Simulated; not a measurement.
# Polarisability and absorbance of two-dimensional CdH2SO (model structure), part 2 of 2

A sheet has no bulk dielectric constant, so the results for CdH2SO (model structure) are given per area. The structure is a model built here, which may or may not match a known phase.

DFT, PBE, plane-wave PAW, default files, scalar-relativistic, independent-particle optical response without local fields.

So far: Starting point; Relaxation.

## 3. Ground state and bands

First the ground state: is it a metal or has it a gap?

This step: DFT, PBE, plane-wave PAW, default files, scalar-relativistic, ground state.

input.yaml

```yaml
crystal:
  lattice:
    - [3.9248797561, -2.9e-09, 0.0]
    - [-1.9624398755, 3.3990455771, 0.0]
    - [0.0, 0.0, 33.0055479164]
  atoms:
    - { symbol: Cd, position: [0.3333333333, 0.6666666667, 0.2998494674] }
    - { symbol: S, position: [0.0, 0.0, 0.3394626511] }
    - { symbol: O, position: [0.6666666667, 0.3333333333, 0.268765201] }
    - { symbol: H, position: [0.0, 0.0, 0.3803656861] }
    - { symbol: H, position: [0.6666666667, 0.3333333333, 0.2393122827] }
  periodic: [true, true, false]
kpoints:
  mp_grid: { grid: [8, 8, 1] }
  band_path:
    path:
      - [0.0, 0.0, 0.0]
      - [0.5, 0.0, 0.0]
      - [0.33333333, 0.33333333, 0.0]
      - [0.0, 0.0, 0.0]
    npoints: 20
scf:
  occupations: { method: fermi_dirac, width: 0.05 }
  n_extra_bands: 9
hamiltonian:
  xc: pbe
  pseudopotentials: { kind: paw }
output:
  forces: true
  stress: true
  populations: true
  write_bands: true
  write_density: true
  write_potential: true
  elf: true
  volumetric_format: npy
```

Run with:

```sh
$ dft run input.yaml --threads 4 --pin off --max-ram 8192MiB --backend cpu --events-out ev --progress --plain --runs-dir out
```

Numbers of over 12 decimals in the logs are rounded to 6 here.

Output:

```text
[...]
Crystal: 5 atoms, lattice volume = 440.322 Å³
Basis set: ecut = 420 eV, 8715 PW (Γ), exchange–correlation on 54×54×450 points (8 copies of the dense FFT grid, shifted against one another)
Bands: 26, of which v1, the nominal top of the filled ones, is band 17 counted from 1 (16 counted from 0)
Symmetry: 6 space group operations
[...]
k-points: 10 of 64 (time reversal used)
[...]
SCF iter   1: F=—  HF=-9756.074876 eV  |F-HF|=—  |Δ(HF+E_count)|=         —  Δρ=1.20e-3  dr2=4.20e-2  ethr=1.77e-3  ⟨swp⟩=9.4  Hψ=1678  notcnv=0  defer=7
[...]
SCF iter   9: F=-9756.067614 eV  HF=-9756.067614 eV  |F-HF|=1.85e-9  |Δ(HF+E_count)|=   7.27e-9  Δρ=1.73e-6  dr2=1.01e-8  ethr=2.94e-10  ⟨swp⟩=24.0  Hψ=2419  notcnv=0
SCF 1 converged in 9 iterations: F = -9756.067614 eV  dr2 = 1.01e-8
[...]
NSCF: frozen V_eff on 61 k-points
WARN: The output density's exchange-correlation potential varies sharply where the density is thin. Do not read a vacuum level from v_tot or v_xc, or from such a field of the output density. On a cell that repeats whose density bears no net charge and no dipole along the vacuum's axis use v_es (v_loc + v_h of the components); under efield.dipole_correction with no amplitude use v_es + v_field, which holds any externa [...]
SCF converged after 9 iterations
Free energy (F): -9756.067614 eV
[...]
Internal energy: -9756.067614 eV  (E = F + TS)
E sigma→0 (E₀):  -9756.067614 eV
Entropy (-TS):   -0.000000 eV (-0.000 meV/atom)
Fermi energy:    -3.446981 eV
[...]
--- Forces (eV/Å), atoms counted from 1 ---
  atom   1  Cd    -0.00000000    -0.00000000     0.01173370
  atom   2  S      0.00000000     0.00000000     0.00202400
  atom   3  O     -0.00000000    -0.00000000    -0.01059194
  atom   4  H     -0.00000000    -0.00000000    -0.00738590
  atom   5  H      0.00000000     0.00000000     0.00418401
  max |Σ_I F_I| component: 3.61e-5 eV/Å
--- 2D stress c σ (N/m, compression-positive) ---
        0.041875      -0.000000       0.000000
       -0.000000       0.041875       0.000000
        0.000000       0.000000       0.000000
  P = ½ c Tr σ = 0.0419 N/m
--- Band table (eV; the first three rows and the last of 10) ---
  k-point 0: bands = [... 13 lower, -5.7799, -5.7799, -4.2497, -4.2497, -2.7186, -0.8301, -0.2148, 0.1355, ... 5 higher]
  k-point 1: bands = [... 13 lower, -6.1111, -5.8677, -4.7400, -4.3043, -2.3083, -0.6209, -0.0200, 0.3114, ... 5 higher]
  k-point 2: bands = [... 13 lower, -6.7643, -6.0989, -5.6042, -4.4030, -1.4642, -0.1164, 0.3614, 0.7953, ... 5 higher]
  k-point 9: bands = [... 13 lower, -7.9661, -6.2971, -6.0525, -5.4390, 0.1854, 0.8803, 1.7039, 2.4090, ... 5 higher]
  the weakly bound empty levels are not read free of the cell's end (no_gap_told)
--- Löwdin populations: 5 sites ---
  site symbol       q [e]
     0     Cd     18.6437
     1      S      6.6326
     2      O      6.9609
     3      H      0.8474
     4      H      0.6176
  spilling = 0.008759 (of n_electrons = 34.000000)
```

Elapsed: 8.4 s, on 4 threads of Intel Xeon Platinum 8488C (Sapphire Rapids), shared host; peak memory 0.96 GiB; 32 s of CPU time.

Reading the cycles: dr2 is the Hartree energy of the density residual (eV), the measure of convergence; HF is the Harris–Foulkes estimate of the energy, which meets the free energy F at convergence.

Numbers from this step:

* free energy: -9756.0676 eV
* Fermi energy: -3.447 eV
* gap by band count: 1.531 eV
* electrons: 34
* symmetry operations: 6
* gap on the path: 1.531 eV
* least direct gap on the path: 1.531 eV

There is a gap, 1.53 eV on the path, so no carriers' term is needed. The cell is left with forces up to 0.01 eV/Å after its relaxation.

Electronic bands along the path, in eV, zero at the Fermi level; v1 is the highest filled band, c1 the lowest empty one:

```tsv
point	v4	v3	v2	v1	c1	c2	c3	c4
Γ	-2.33	-2.33	-0.80	-0.80	0.73	2.62	3.23	3.58
M	-3.79	-3.17	-3.01	-1.04	3.06	3.95	4.83	5.33
K	-4.63	-2.71	-2.55	-2.23	3.74	4.39	5.18	6.18
Γ	-2.33	-2.33	-0.80	-0.80	0.73	2.62	3.23	3.58
```

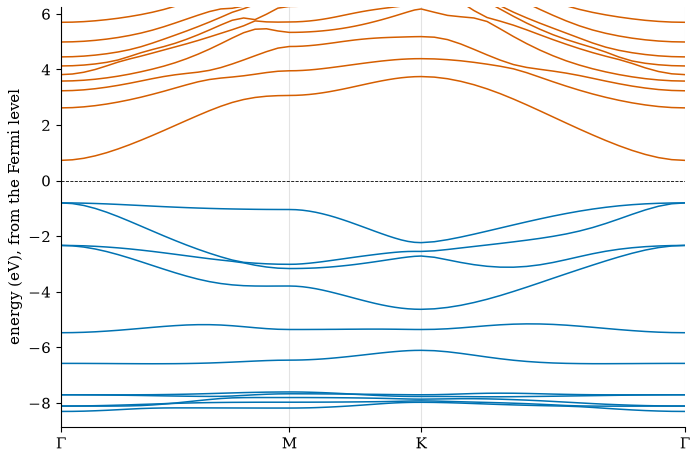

Electronic bands along the path; lines of filled and empty bands in two colours.

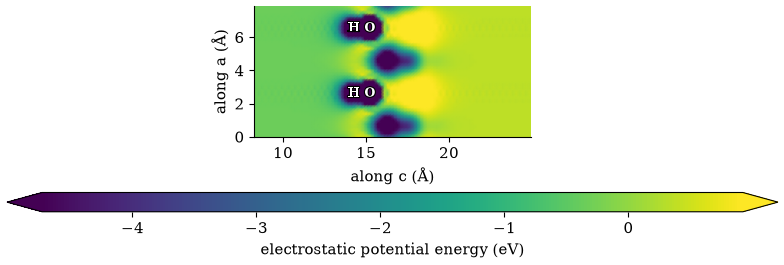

Electrostatic potential energy in the ca plane at fractional y = 0.333, with atoms of O and H within 0.2 Å of it. With pseudopotentials it is smooth inside the atoms' cores, unlike the true potential. The far vacuum is left out of the map.

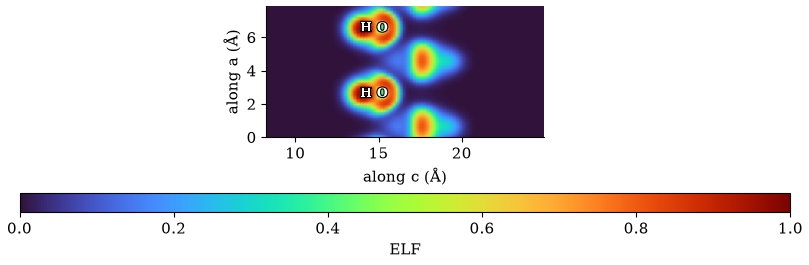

ELF in the ca plane at fractional y = 0.333, with atoms of O and H within 0.2 Å of it. It is the smooth field of the valence electrons, not physical close to the nuclei. The far vacuum is left out of the map.

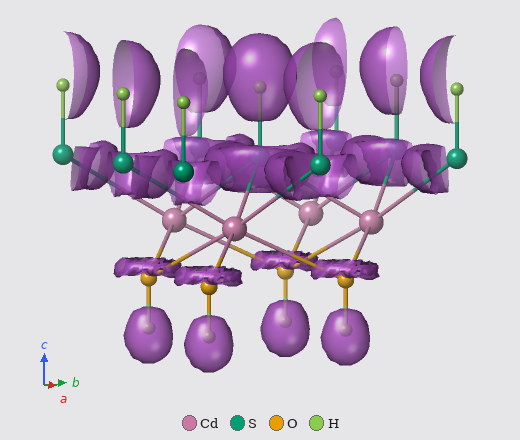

Surface of ELF = 0.85. 2×2×1 cells are drawn.

## 4. Spectrum

The spectrum is a sum over vertical transitions between filled and empty bands at the fixed density, so many empty bands are needed.

This step: DFT, PBE, plane-wave PAW, default files, scalar-relativistic, independent-particle optical response without local fields.

input.yaml, the sections that differ from step 3:

```yaml
kpoints:
  mp_grid: { grid: [8, 8, 1] }
scf:
  occupations: { method: fixed }
output:
  optics:
    e_range: [0, 15]
    de: 0.05
    sigma: 0.1
    nscf_kmesh: { grid: [12, 12, 1] }
    bands: { spectra_wanted_up_to: 15 }
# crystal, hamiltonian: as in step 3
```

Output:

```text
[...]
Crystal: 5 atoms, lattice volume = 440.322 Å³
Basis set: ecut = 420 eV, 8715 PW (Γ)
Bands: 22, of which v1, the nominal top of the filled ones, is band 17 counted from 1 (16 counted from 0)
Symmetry: 6 space group operations
[...]
k-points: 10 of 64 (time reversal used)
[...]
SCF iter   1: F=—  HF=-9756.076093 eV  |F-HF|=—  |Δ(HF+E_count)|=         —  Δρ=1.20e-3  dr2=4.13e-2  ethr=1.77e-3  ⟨swp⟩=6.4  Hψ=1053  notcnv=0  defer=29
[...]
SCF iter  12: F=-9756.067914 eV  HF=-9756.067914 eV  |F-HF|=4.18e-11  |Δ(HF+E_count)|=  5.82e-11  Δρ=2.23e-8  dr2=6.73e-12  ethr=1.00e-12  ⟨swp⟩=19.2  Hψ=1197  notcnv=0
SCF 1 converged in 12 iterations: F = -9756.067914 eV  dr2 = 6.73e-12
[...]
output.optics: what the bands over the 95 summed would add to eps1, eps2 and the energy-loss function is held between a lower and an upper bound (6 Lanczos steps). eps1, eps2 and their loss function (loss_summed_bands) are given on every row as the summed bands alone make them. Along an axis, on a row where the two bounds hold the loss function to about 1 % of the greater of itself and 0.5 % of |1/eps|, its cell (loss_completed) is given, with the completed eps1 and eps2 that it is formed of (a cell that is left empty reads nan in the table and null in the record). The two bounds hold it so along every axis on all 301 rows up to 15.000 eV. [rest of the remark cut]
SCF converged after 12 iterations
Free energy (F): -9756.067914 eV
[...]
Internal energy: -9756.067914 eV  (E = F + TS)
E sigma→0 (E₀):  -9756.067914 eV
Fermi energy:    -4.249708 eV
[...]
--- Band table (eV; the first three rows and the last of 10) ---
  k-point 0: bands = [... 13 lower, -5.7800, -5.7800, -4.2497, -4.2497, -2.7185, -0.8334 (-0.8337°), -0.2527, 0.0904, ... 1 higher]
  k-point 1: bands = [... 13 lower, -6.1112, -5.8677, -4.7401, -4.3043, -2.3081, -0.6242 (-0.6245°), -0.0548, 0.2646, ... 1 higher]
  k-point 2: bands = [... 13 lower, -6.7644, -6.0990, -5.6043, -4.4031, -1.4640 (-1.4640°), -0.1182 (-0.1183°), 0.3522 (0.3466°?), 0.7304, ... 1 higher]
  k-point 9: bands = [... 13 lower, -7.9662, -6.2971, -6.0526, -5.4391, 0.1854, 0.8804, 1.7045 (1.7046°), 2.4090, ... 1 higher]
  ° read free of the cell's end (the report's vacuum.weakly_bound_levels)
  °? not known for the slab's own: over its row's bound_up_to_ev there, or no deeper under its free states than its continued_xc_part_ev in size
```

Wall time 38 s (4 threads); peak memory 1.6 GiB; 2.4 min of CPU time.

Numbers from this step:

```
static polarisability along x                         : 1.518 Å
onset (0.5 % absorbance, or the direct gap if higher) : 2.976 eV
strongest absorbance peak                             : 6.041 eV
peak absorbance                                       : 10.84 %
least direct gap on the mesh                          : 1.531 eV
bands summed                                          : 95
spectra valid up to                                   : 19.85 eV
program's estimate of the k-sum error in Im epsilon   : 0.11 %
electrons in the f-sum                                : 13.55
```

The absorbance of the free sheet, E ∥ x or y has structure finer than the step of the table below, so its rows give means over 1 eV, whole bins alone (the curve runs from 0 to 15 eV). Peaks (eV: height): 6.0: 10.8, 7.9: 7.79, 8.4: 9.64, 11.1: 6.87, 12.1: 6.64, 13.6: 6.22.

Table of absorbance of the free sheet, E ∥ x or y by photon energy; means over each step:

```tsv
photon energy (eV)	absorbance of the free sheet, E ∥ x or y (%)
1	0.00543
2	0.256
3	1.05
4	2.01
5	5.29
6	8.05
7	6.55
8	7.02
9	7.83
10	5.28
11	5.69
12	5.47
13	4.96
14	4.31
```

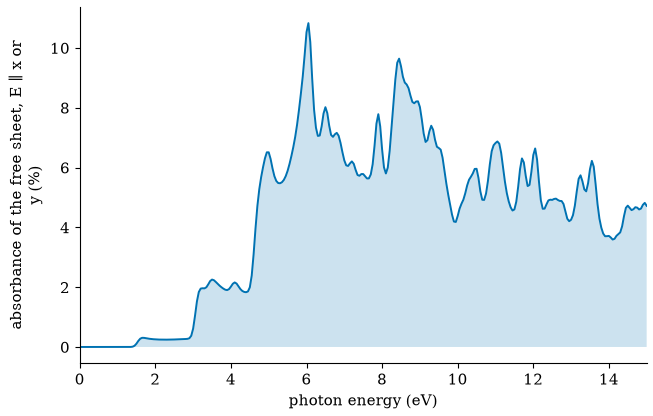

Absorbance of the free sheet, E ∥ x or y against photon energy.

The Im polarisability per area, E ∥ x or y has structure finer than the step of the table below, so its rows give means over 0.5 eV, whole bins alone (the curve runs from 0 to 15 eV). Peaks (eV: height): 4.95: 2.21, 6.05: 3.16, 7.90: 1.68, 8.45: 1.99.

Table of Im polarisability per area, E ∥ x or y by photon energy; means over each step:

```tsv
photon energy (eV)	Im polarisability per area, E ∥ x or y (Å)
1.0	0
1.5	0.136
2.0	0.206
2.5	0.159
3.0	0.478
3.5	0.966
4.0	0.807
4.5	0.970
5.0	2.01
5.5	1.85
6.0	2.63
6.5	1.93
7.0	1.56
7.5	1.29
8.0	1.42
8.5	1.81
9.0	1.46
9.5	1.16
10.0	0.769
10.5	0.872
11.0	0.966
11.5	0.752
12.0	0.801
12.5	0.642
13.0	0.601
13.5	0.677
14.0	0.438
14.5	0.503
```

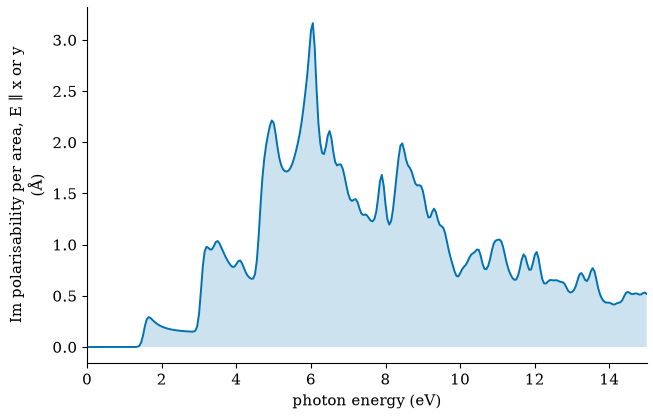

Im polarisability per area, E ∥ x or y, plotted against photon energy.

The Re polarisability per area, E ∥ x or y by photon energy:

```tsv
photon energy (eV)	Re polarisability per area, E ∥ x or y (Å)
0	1.52
1	1.60
2	1.64
3	2.43
4	1.80
5	1.63
6	1.07
7	2.6e-4
8	0.0412
9	-0.445
10	-0.228
11	-0.219
12	-0.244
13	-0.227
14	-0.321
15	-0.254
```

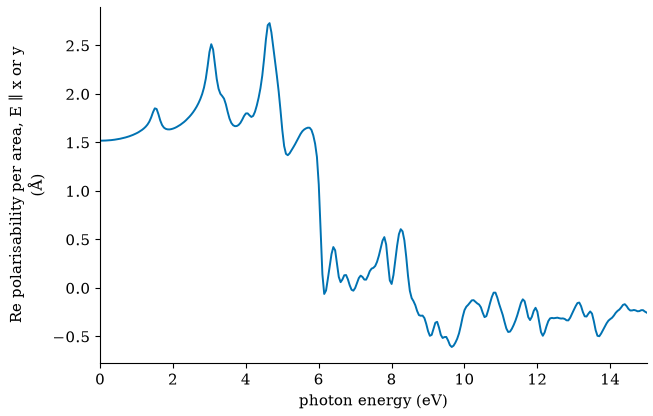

Re polarisability per area, E ∥ x or y against photon energy.

## 5. Static response with local fields

Perturbation theory gives the static response with local fields and the functional's kernel, and it needs no empty bands.

This step: DFT, PBE, plane-wave PAW, default files, scalar-relativistic, static field response by perturbation theory with local fields.

input.yaml, as its differences from that of step 4:

```diff
@@ -19,8 +19,2 @@
   pseudopotentials: { kind: paw }
-output:
-  optics:
-    e_range: [0, 15]
-    de: 0.05
-    sigma: 0.1
-    nscf_kmesh: { grid: [12, 12, 1] }
-    bands: { spectra_wanted_up_to: 15 }
+dielectric: {}
```

Output:

```text
[...]
Crystal: 5 atoms, lattice volume = 440.322 Å³
Basis set: ecut = 420 eV, 8715 PW (Γ), exchange–correlation on 54×54×450 points (8 copies of the dense FFT grid, shifted against one another)
Bands: 22, of which v1, the nominal top of the filled ones, is band 17 counted from 1 (16 counted from 0)
Symmetry: 6 space group operations
k-points: 21 of 64 (irreducible under 2 space group operations, time reversal used)
[...]
SCF iter   1: F=—  HF=-9756.075610 eV  |F-HF|=—  |Δ(HF+E_count)|=         —  Δρ=1.20e-3  dr2=4.14e-2  ethr=1.77e-3  ⟨swp⟩=6.5  Hψ=2219  notcnv=0  defer=60
[...]
SCF iter  10: F=-9756.067614 eV  HF=-9756.067614 eV  |F-HF|=3.86e-10  |Δ(HF+E_count)|=   3.79e-9  Δρ=1.40e-7  dr2=7.71e-11  ethr=1.00e-12  ⟨swp⟩=18.0  Hψ=3119  notcnv=0
SCF 1 converged in 10 iterations: F = -9756.067614 eV  dr2 = 7.71e-11
[...]
DFPT response loops at Γ: preconditioner auto → none (the input reference at scf.mixing.eps_inf says where Resta's filter doesn't serve); β = 0.50; Broyden in place of MSR1
── the response to a field inside a basis, on 8×8×1 k-points: an SCF that follows is theirs, and a resumed run solves both again ──
Bands: 18, of which v1, the nominal top of the filled ones, is band 17 counted from 1 (16 counted from 0)
k-points: 20 of 64 (irreducible under 2 space group operations, time reversal used)
[...]
Eigensolver: Dense (20 Hₖ)
SCF iter   1: F=—  HF=-9756.062988 eV  |F-HF|=—  |Δ(HF+E_count)|=         —  Δρ=1.27e-4  dr2=1.51e-5  ethr=1.00e-1
[...]
SCF iter   4: F=-9756.062997 eV  HF=-9756.062997 eV  |F-HF|=2.59e-8  |Δ(HF+E_count)|=   6.60e-8  Δρ=3.28e-6  dr2=4.91e-8  ethr=6.63e-9
SCF 1 converged in 4 iterations: F = -9756.062997 eV  dr2 = 4.91e-8
[...]
SCF converged after 10 iterations
Free energy (F): -9756.067614 eV
[...]
Internal energy: -9756.067614 eV  (E = F + TS)
E sigma→0 (E₀):  -9756.067614 eV
Fermi energy:    -4.249748 eV
[...]
--- Band table (eV; the first three rows and the last of 21) ---
  k-point 0: bands = [... 13 lower, -5.7800, -5.7800, -4.2497, -4.2497, -2.7187, -0.8308 (-0.8311°), -0.2162, 0.1352, ... 1 higher]
  k-point 1: bands = [... 13 lower, -6.1112, -5.8678, -4.7401, -4.3044, -2.3083, -0.6216 (-0.6219°), -0.0214, 0.3111, ... 1 higher]
  k-point 2: bands = [... 13 lower, -6.7644, -6.0990, -5.6043, -4.4031, -1.4643 (-1.4643°), -0.1170 (-0.1171°), 0.3606 (0.3561°), 0.7947, ... 1 higher]
  k-point 20: bands = [... 13 lower, -7.7177, -6.5308, -5.7638, -5.2664, -0.1458, 0.7424 (0.7425°), 1.0769 (1.0769°), 2.2780, ... 1 higher]
  ° read free of the cell's end (the report's vacuum.weakly_bound_levels)
--- Dielectric response (ions clamped): 3 representative field directions + reference, inside a basis on a mesh of 64 k-points (Σ response iterations 18) ---
  ε∞ (high-frequency dielectric tensor):
        1.552774     0.000000     0.000000
        0.000000     1.552774     0.000000
        0.000000     0.000000     1.122136
  α∞ (the layer's polarisability for a field applied outside it; Å, Gaussian; ε∞ is over the cell's 33.006 Å):
        1.451860     0.000000     0.000000
        0.000000     1.451860     0.000000
        0.000000     0.000000     0.320789
  Born effective charges Z* (e; rows j = field, columns β = displacement):
    site 0:
         2.62219    0.00000    0.00000
         0.00000    2.62219    0.00000
         0.00000    0.00000    0.50687
    site 1:
        -1.08010   -0.00000   -0.00000
        -0.00000   -1.08010   -0.00000
        -0.00000   -0.00000   -0.20221
    site 2:
        -1.58911   -0.00000   -0.00000
        -0.00000   -1.58911   -0.00000
        -0.00000   -0.00000   -0.33262
    site 3:
        -0.14482   -0.00000   -0.00000
        -0.00000   -0.14482    0.00000
        -0.00000    0.00000    0.00972
    site 4:
         0.19184   -0.00000   -0.00000
         0.00000    0.19184    0.00000
        -0.00000    0.00000    0.01824
  Z* charge neutrality: 4.469e-3 e pre-enforcement
  solved inside a basis spanned on kpoints, on 8×8×1 k-points, its susceptibility summed on 12×12×1: ε∞ is read to err by 2.9e-3, Z* by 2.2e-2 e (field_mesh: kpoints solves on kpoints); Z* is corrected for what the basis lacks
```

The job ended after 38 s (4 threads; peak memory 1.6 GiB).

Read-outs, printed or worked out from the files:

* static polarisability along x: 1.452 Å

Polarisability per area with local fields (Å):

```
1.45 0.00 0.00
0.00 1.45 0.00
0.00 0.00 0.32
```

Diagonal elements. Born, by row:

```tsv
atom	Z*xx (e)	Z*yy (e)	Z*zz (e)
Cd1	2.622	2.622	0.507
S2	-1.08	-1.08	-0.202
O3	-1.589	-1.589	-0.333
H4	-0.145	-0.145	0.01
H5	0.192	0.192	0.018
```

The principal values of the polarisability per area with local fields are 0.32, 1.45 and 1.45 Å.

## 6. Outcome

| Property | Result |
| --- | --- |
| gap on the path | 1.53 eV |
| least direct gap on the path | 1.53 eV |
| static polarisability along x | 1.52 Å |
| onset (0.5 % absorbance, or the direct gap if higher) | 2.98 eV |
| strongest absorbance peak | 6.04 eV |
| peak absorbance | 10.8 % |
| static polarisability along x (static response with local fields) | 1.45 Å |

In words: At this level (PBE, independent particles) the CdH2SO sheet has a static in-plane polarisability of 1.52 Å (1.45 Å with local fields) and absorbs 0.2 % of green light at normal incidence. The gap on the path is direct, 1.53 eV. The absorbance passes 0.5 % only at 2.98 eV, 1.44 eV above the least direct gap: the lowest transitions are weak or forbidden for this polarisation, or few states take part. In the base run the highest peak of the absorbance is 10.8 % of normally incident light, at 6.04 eV (E ∥ x, up to 15 eV). With local fields and the functional's kernel the static response is 1.45 against 1.52 for independent particles (-4 %). In the base spectrum excitons and phonon-assisted transitions are missing, and so are local fields; PBE gaps are as a rule too small, which pulls the onset down and the polarisability up. In the base run ε includes the program's bounded estimate of what the bands above those summed add. In the base run the cell is 33.0 Å high, and the in-plane polarisability is (ε − 1) times that height over 4π; a run in another cell uses its own height.

[Logs are printed without paths, hosts, clocks, repeated set-up lines and the standing remarks that a program may print on its own settings, such as how far it seeks lower states.]

[Hosts, paths, dates, database ids (printed as entryN), source tags and the programs' standing remarks are cut or masked in the printed files.]
